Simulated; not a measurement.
**GeH5O (doublet): one geometry, many settings at distance O1–H3 along a hydrogen transfer = 1.690 Å**

Aim: run GeH5O (doublet) at one geometry under a spread of methods and options, and see what each costs and gives.

Computed with an electronic-structure code, Gaussian basis. Level: the settings change from run to run.

4 further runs of the same task are left out: 4 that didn't finish.

### Step 1. The system

The geometry derives from fragments relaxed apart (PBE0/def2-TZVP) and kept rigid, so it is no stationary point. A hydrogen atom is moved between rigid fragments. No spin-orbit coupling is included. The filled d shell of Ge may be among the frozen orbitals whatever the setting's name suggests; the logs give the count.

7 atoms, charge 0, spin multiplicity 2.

Atoms are counted from 1 here; the program's logs count them from 0.

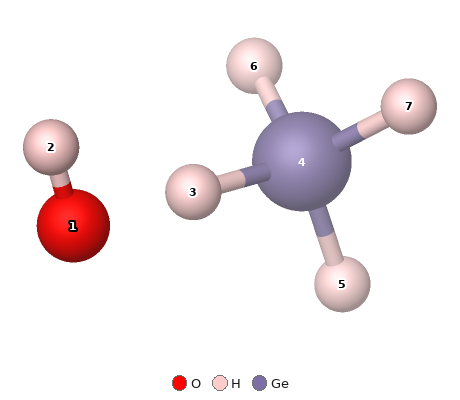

The geometry (oxygen red, hydrogen pink, germanium purple); atoms are numbered from 1 in the order of the file.

### Step 2. CCSD on ROHF/STO-3G

Contents of in.yaml:

```yaml
crystal:
  periodic: [false, false, false]
  atoms:
    - {symbol: O, position_ang: [-2.631396, -0.009969, -0.000001]}
    - {symbol: H, position_ang: [-2.880705, 0.916606, -0.000001]}
    - {symbol: H, position_ang: [-0.941396, -0.009969, 0.000000]}
    - {symbol: Ge, position_ang: [0.588604, -0.009969, 0.000000]}
    - {symbol: H, position_ang: [1.057272, -1.475884, 0.000000]}
    - {symbol: H, position_ang: [1.057274, 0.722988, -1.269519]}
    - {symbol: H, position_ang: [1.057272, 0.722988, 1.269520]}
basis:
  gaussian: {orbitals: STO-3G}
magnetization: {spin_polarized: false, initial_magnetization: 1}
correlation: {method: ccsd, electrons: outside_noble_gas}
```

Started as:

```bash
dft run in.yaml --threads 1 --pin off --events-out ev --progress --plain --max-ram 2502MiB
```

The log of the run (excerpt; [...] marks lines left out):

```text
Functional definition: HF
  name "HF"
  cite "Fock, Z. Phys. 61, 126 (1930) doi:10.1007/BF01340294"
  parent pbe
[...]
313 factors; integrals over basis functions are off by at most 3.6e-5 eV
[...]
mean field -57917.32765418 eV, -2128.4225335164 hartree, gradient 1.5e-6 eV, S^2 0.750000; 7 other end points of the search recorded, 0 dependent functions left out
[...]
determinant -57917.32765418 eV, -2128.4225335164 hartree, with singles and doubles -57919.83385390 eV, -2128.5146346574 hartree
determinant -57917.17701843 eV, -2128.4169977548 hartree, with singles and doubles -57919.65955078 eV, -2128.5082291359 hartree
determinant -57917.32765418 eV, -2128.4225335164 hartree, with singles and doubles -57919.83383410 eV, -2128.5146339296 hartree
determinant -57917.17701843 eV, -2128.4169977548 hartree, with singles and doubles -57919.65961828 eV, -2128.5082316166 hartree
15 core orbitals not correlated, not the lowest: weight in the atoms' cores, before any rotation towards them, 0.894 or more for the frozen orbitals, at most 0.035 for the correlated occupied ones
reference -57917.32765418 eV, -2128.4225335164 hartree; 8, 7 occupied and 5, 6 virtual orbitals, 313 factors
second order -1.63217176 eV of doubles, -0.01768037 eV of singles
cycle   1  -2.50618130 eV  change   -1.4e-6 eV  update   2.2e-6
Total energy: -57919.83383548 eV, -2128.5146339805 hartree
```

Wall time 0.39 s (1 thread of AMD EPYC 9R45, shared host).

From the report: correlation -2.5062 eV; T1 0.008; largest double amplitude 0.07.

### Step 3. CCSD on UHF/6-31G

Changes to in.yaml since step 2:

```diff
@@ -11,4 +11,5 @@
 basis:
-  gaussian: {orbitals: STO-3G}
-magnetization: {spin_polarized: false, initial_magnetization: 1}
-correlation: {method: ccsd, electrons: outside_noble_gas}
+  gaussian: {orbitals: 6-31G}
+magnetization: {spin_polarized: true, initial_magnetization: 1}
+correlation: {method: ccsd, electrons: outside_noble_gas, diis_vectors: 4}
+output: {forces: true}
```

Launched as before.

The log of the run (excerpt; [...] marks lines left out):

```text
Functional definition: HF
  name "HF"
  cite "Fock, Z. Phys. 61, 126 (1930) doi:10.1007/BF01340294"
  parent pbe
[...]
485 factors; integrals over basis functions are off by at most 4.6e-4 eV
[...]
mean field -58576.98534698 eV, -2152.6645065948 hartree, gradient 1.1e-6 eV, S^2 0.758913; 6 other end points of the search recorded, 0 dependent functions left out
determinant -58576.98534698 eV, -2152.6645065948 hartree, with singles and doubles -58582.12164749 eV, -2152.8532621569 hartree
determinant -58576.63054569 eV, -2152.6514678880 hartree, with singles and doubles -58581.64313763 eV, -2152.8356772441 hartree
determinant -58576.98534698 eV, -2152.6645065948 hartree, with singles and doubles -58582.12294749 eV, -2152.8533099311 hartree
determinant -58576.63054569 eV, -2152.6514678880 hartree, with singles and doubles -58581.64388638 eV, -2152.8357047602 hartree
[...]
second order -4.21715554 eV of doubles, -0.00000000 eV of singles
cycle   1  -5.13760121 eV  change   -7.0e-7 eV  update   1.4e-6
[...]
cycle   5  -5.13760042 eV  change    2.0e-7 eV  update   1.2e-7
[...]
Total energy: -58582.12294740 eV, -2152.8533099279 hartree
Atom 0 at    -2.631396    -0.009969    -0.000001 Å, force    -0.201824    -1.857270     0.000000 eV/Å
Atom 1 at    -2.880705     0.916606    -0.000001 Å, force    -0.304247     1.773150    -0.000000 eV/Å
Atom 2 at    -0.941396    -0.009969     0.000000 Å, force    -0.362895     0.049066     0.000000 eV/Å
Atom 3 at     0.588604    -0.009969     0.000000 Å, force     0.223488    -0.022427    -0.000000 eV/Å
Atom 4 at     1.057272    -1.475884     0.000000 Å, force     0.186700    -0.238771    -0.000000 eV/Å
Atom 5 at     1.057274     0.722988    -1.269519 Å, force     0.229389     0.148126    -0.231985 eV/Å
Atom 6 at     1.057272     0.722988     1.269520 Å, force     0.229389     0.148126     0.231985 eV/Å
Dipole moment:    -0.020169     0.374014     0.000000 e Å
```

Wall time 2.1 s (1 thread of AMD EPYC 9R45, shared host).

From the report: ⟨S²⟩ of the determinant 0.759 (pure doublet: 0.75); correlation -5.1376 eV; T1 0.016; largest double amplitude 0.04.

### Step 4. MP2 on UHF/cc-pVDZ

Changes to in.yaml since step 3:

```diff
@@ -11,5 +11,6 @@
 basis:
-  gaussian: {orbitals: 6-31G}
+  gaussian: {orbitals: cc-pVDZ}
 magnetization: {spin_polarized: true, initial_magnetization: 1}
-correlation: {method: ccsd, electrons: outside_noble_gas, diis_vectors: 4}
-output: {forces: true}
+correlation: {method: mp2, electrons: outside_noble_gas}
+accuracy: high
+scf: {lower_state_search: full}
```

Launched as before.

The log of the run (excerpt; [...] marks lines left out):

```text
Functional definition: HF
  name "HF"
  cite "Fock, Z. Phys. 61, 126 (1930) doi:10.1007/BF01340294"
  parent pbe
[...]
1439 factors; integrals over basis functions are off by at most 7.9e-9 eV
[...]
mean field -58586.72470673 eV, -2153.0224214641 hartree, gradient 2.1e-8 eV, S^2 0.759572; 9 other end points of the search recorded, 0 dependent functions left out
15 core orbitals not correlated: weight in the atoms' cores, before any rotation towards them, 0.999 or more for the frozen orbitals, at most 0.000 for the correlated occupied ones
reference -58586.72470673 eV, -2153.0224214641 hartree; 8, 7 occupied and 43, 44 virtual orbitals, 1439 factors
second order -7.33267635 eV of doubles, -0.00000000 eV of singles
Total energy: -58594.05738309 eV, -2153.2918923498 hartree
```

Run time: 2.6 s. Hardware: 1 thread of AMD EPYC 9R45, shared host.

From the report: ⟨S²⟩ of the determinant 0.760 (pure doublet: 0.75).

### Step 5. All runs side by side

Where basis and cores are those of an earlier UCCSDT(Q)/cc-pVDZ run (-58595.4417 eV), and the state is the same kind, the miss against it is given.

```csv
level,correlated,functions,energy (eV),from UCCSDT(Q) (meV),time
CCSD on ROHF/STO-3G,outside noble gas,28,-57919.8338,,0.39 s
CCSD on UHF/6-31G,outside noble gas,48,-58582.1229,,2.1 s
MP2 on UHF/cc-pVDZ,outside noble gas,66,-58594.0574,1384.3,2.6 s
```

### Step 6. What came out

| quantity | value |
| --- | --- |
| runs | 3 |
| quickest | CCSD on ROHF/STO-3G, 0.39 s |
| slowest | MP2 on UHF/cc-pVDZ, 2.6 s |

What this shows: Total energies in different bases, with other cores or another treatment of relativity can't be set against each other. MP2 on UHF/cc-pVDZ took 7 times as long as CCSD on ROHF/STO-3G; the jobs differ in more than the method.
